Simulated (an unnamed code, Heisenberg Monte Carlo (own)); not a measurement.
**NiHO2: checking a spin model with pencil and paper**

The couplings of NiHO2 come from one DFT run. What ordering temperature do they give in mean field, and can the program's values be reproduced by hand?

Main program and level: unnamed code; PBEsol with U = 6 eV on Ni d; plane-wave spin-polarised DFT, collinear, default PAW files, exchange couplings from one run's states.

In doubt: couplings from runs with rigid moments are approximate, which bears on exchange couplings and what follows from them.

**1. The starting structure**

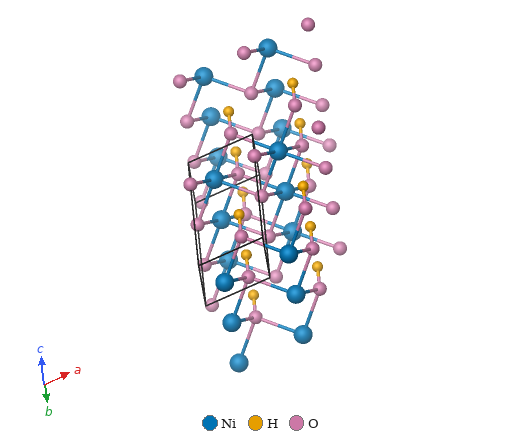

The starting structure, seen from a free direction (nickel blue, hydrogen orange, oxygen pink). 2×3×2 cells are drawn. Bonds to atoms that aren't drawn are left out. Some periodic images of atoms are drawn too.

**2. Given**

File input.yaml:

```yaml
crystal:
  lattice:
    - [2.9785592401, 0.0, 0.0]
    - [-1.4892796201, 2.5795079686, 0.0]
    - [0.0, 0.0, 4.5792495831]
  atoms:
    - { symbol: Ni, position: [0.33333333, 0.66666667, 0.007101], spin: 1.4 }
    - { symbol: H, position: [0.66666667, 0.33333333, 0.443563] }
    - { symbol: O, position: [0.0, 0.0, 0.790532] }
    - { symbol: O, position: [0.66666667, 0.33333333, 0.228834] }
magnetization:
  spin_polarized: true
kpoints:
  mp_grid: { grid: [12, 12, 8] }
  band_path:
    path:
      - [0.0, 0.0, 0.0]
      - [0.5, 0.0, 0.0]
      - [0.3333333333, 0.3333333333, 0.0]
      - [0.0, 0.0, 0.0]
      - [0.0, 0.0, 0.5]
      - [0.5, 0.0, 0.5]
      - [0.3333333333, 0.3333333333, 0.5]
    npoints: 11
hamiltonian:
  xc: pbesol
  hubbard:
    sites: [{ species: Ni, l: d, u_eff: 6.0, starting_ns: occupation_matrices }]
scf:
  occupations: { method: fermi_dirac, width: 0.1 }
  lower_state_search: "off"
output:
  write_bands: true
  eigenstates:
    nscf_kmesh: { grid: [12, 12, 8] }
    top_band: c24
    exchange_couplings: { magnetic: [{ species: Ni }] }
checkpoint:
  read: ground.run
```

The run is started by

```console
$ dft run input.yaml --threads 2 --pin off --max-ram 5120MiB --backend cpu --events-out ev --progress --plain --runs-dir out
```

Numbers of over 12 decimals in the logs are rounded to 6 here.

Log:

```text
[...]
k-point 0 ↑: bands = [... 12 lower, 5.6449, 5.6449, 5.9769, 7.4808, 7.4808, 11.4876, 15.4270, 19.1631, ... 1 higher]
  k-point 1 ↑: bands = [... 12 lower, 5.6320, 5.6320, 5.8404, 7.4959, 7.4959, 11.7506, 15.4383, 18.9667, ... 1 higher]
  k-point 2 ↑: bands = [... 12 lower, 5.5438, 5.6010, 5.6010, 7.5312, 7.5312, 12.4257, 15.3899, 18.5353, ... 1 higher]
  k-point 130 ↓: bands = [... 12 lower, 4.2779, 4.4694, 5.1965, 10.1499, 10.2100, 16.4076, 17.7492, 18.8871, ... 1 higher]
Occupation matrices written to <dir>
[key lines of the parts left out:]
SCF converged after 16 iterations
Magnetization: 1.0000 μB (16.0000 up, 15.0000 down)
Free energy (F): -6938.248015 eV
Fermi energy:    6.847880 eV
```

Elapsed: 6.2 min, on 2 threads of Arm Neoverse V1, shared host; peak memory 1.2 GiB; 12 min of CPU time.

This run about the ferromagnetic state, at constrained moments, gave the couplings below. The convention is E = −Σ J_ij e_i·e_j over ordered pairs of unit vectors, so every pair counts twice and J > 0 favours parallel moments. The Ni atoms that carry the moments see the same couplings, so one of them stands for all; s is +1 for neighbours whose moment is parallel in this state and −1 for opposed ones.

```
distance (Å)  neighbours z   s  J (meV)
        2.98             6  +1     8.07
        4.58             2  +1    0.131
        5.16             6  +1     0.03
        5.46            12  +1    0.332
        5.96             6  +1     2.29
        6.90             6  +1  -0.0159
        6.90             6  +1    0.806
```

Shells beyond 6.90 Å are left out: from this cut on the running sum stays, over the next shells, within 2.5 % of the sum out to 11.7 Å, so closeness to the program's value is partly built in; the exercise shows the formula.

**3. The molecular field**

In mean field each spin sees h = 2 J₀ m along its own direction, with J₀ = Σ z s J (the 2 comes from counting each pair twice). For classical unit spins m = coth x − 1/x with x = h/k_BT, which is x/3 for small x, so order sets in at k_BT = 2 J₀/3.

| distance (Å) | z × s × J | term (meV) | running J₀ (meV) | 2 J₀/3k_B (K) |
| --- | --- | --- | --- | --- |
| 2.98 | 6 × (+1) × (8.07) | 48.4 | 48.4 | 375 |
| 4.58 | 2 × (+1) × (0.131) | 0.262 | 48.7 | 377 |
| 5.16 | 6 × (+1) × (0.03) | 0.18 | 48.9 | 378 |
| 5.46 | 12 × (+1) × (0.332) | 3.98 | 52.8 | 409 |
| 5.96 | 6 × (+1) × (2.29) | 13.7 | 66.6 | 515 |
| 6.90 | 6 × (+1) × (-0.0159) | -0.0954 | 66.5 | 514 |
| 6.90 | 6 × (+1) × (0.806) | 4.84 | 71.3 | 552 |

With k_B = 0.08617 meV/K: T = 2 × 71.33 / (3 × 0.08617) = 552 K. The program, summing all shells, gives 553 K.

**4. Spin waves**

A small precession e_i ∝ exp(iq·R_i) about the ferromagnet obeys ħω(q) = (2g/μ)[J(0) − J(q)], without damping, with g = 2, μ = 0.9995 the moment in Bohr magnetons that a rotation carries, and J(q) = Σ J cos(q·R). At the point H, q = (0.333, 0.333, 0.500) in fractions of the reciprocal vectors:

| distance (Å) | z | Σ cos(q·R) | (z − Σ cos) × J (meV) |
| --- | --- | --- | --- |
| 2.98 | 6 | -3.00 | 72.6 |
| 4.58 | 2 | -2.00 | 0.524 |
| 5.16 | 6 | 6.00 | 2.4e-8 |
| 5.46 | 12 | 6.00 | 1.99 |
| 5.96 | 6 | -3.00 | 20.6 |
| 6.90 | 6 | -6.00 | -0.191 |
| 6.90 | 6 | -6.00 | 9.67 |

The sum is 105 meV, so ħω = 4 × 105.2 / 0.9995 = 421 meV. The program's branch has 421 meV there.

**5. Spin-wave stiffness**

For small q, 1 − cos(q·R) ≈ (q·R)²/2, and the mean over directions gives q²R²/6. So ħω = D q² with D = (4/μ) Σ z J R²/6 = 848 meV Å² from the listed shells; the program's fit gives 847 meV Å². The two agree.

**6. Energies of other orders**

The energy of a collinear order is −Σ z s J a spin, with the signs s of that order. Summed by program over every pair out to 11.7 Å, against the free energies of self-consistent runs at a smearing of 0.1 eV (meV a magnetic atom, above «ferro +»; q in fractions of the reciprocal vectors of the smallest cell):

| typed order | from the couplings | self-consistent | largest moment (μB) |
| --- | --- | --- | --- |
| antiferro q=(0,0,1/2) +− | 17.8 | 19.2 | 1.35 |
| antiferro q=(0,1/2,1/2) +− | 71.5 | 93.2 | 1.35 |
| antiferro q=(0,1/2,0) +− | 76.7 | 97.7 | 1.35 |

**7. What came out**

```yaml
j0_from_the_table: 71.3 meV
mean_field_temperature_by_hand: 552 K
mean_field_temperature_of_the_program: 553 K
magnon_at_h_by_hand_and_by_the_program: 421 and 421 meV
spin_wave_stiffness_by_hand_and_by_the_program: 848 and 847 meV Å²
```

**Reading.** The table gives J₀ = 71.3 meV and a mean-field temperature of 552 K, 0.22 % from the program's value. Summed by distance, the neighbours at 2.98 Å support the order most, with 48.4 meV. The couplings miss the energies of the other orders by up to 23 %; leaving out the last 1 Å of pairs moves the sums by up to 0.0964 meV. Fluctuations lower the estimate: 421 K by Tyablikov, 415 K by Monte Carlo (own code), smoothed heat-capacity peak and 451 K by its susceptibility peak, against 553 K in mean field.

What this leaves open: In sibling runs with other settings (the Hubbard U and the kind of rotation; 1 of 6 at rigid moments) the mean-field temperature, where this order stays the lowest by its couplings, runs from 333 to 665 K; it is not, or not firmly, in 1 (U = 0). This exercise is set only for crystals whose listed pairs give the program's mean-field value within 4 %, so that agreement is no test of the method. Temperatures are for classical spins of fixed length. The cell is a computed entry of a database, at its computed volume; whether it is the phase that this substance takes at low temperature was not checked, so the results belong to this structure alone. The program's own search for lower states was off in the run that this rests on. This state has no gap, for one spin at least. Whether the real crystal is a metal was not checked: correlation or a distortion that this level or cell lacks can open a gap in such compounds, and a U can create order in a metal.

[Logs and program files are shortened in this print: banners, set-up blocks, solver, clock and traceback lines can be left out without a mark of their own.]

[Logs are printed without paths, hosts, clocks, repeated set-up lines and the standing remarks that a program may print on its own settings, such as how far it seeks lower states.]

[Hosts, paths, dates, database ids (printed as entryN), source tags and the programs' standing remarks are cut or masked in the printed files.]

[Where a cell is said to come from a database of computed structures, the database is the Materials Project.]
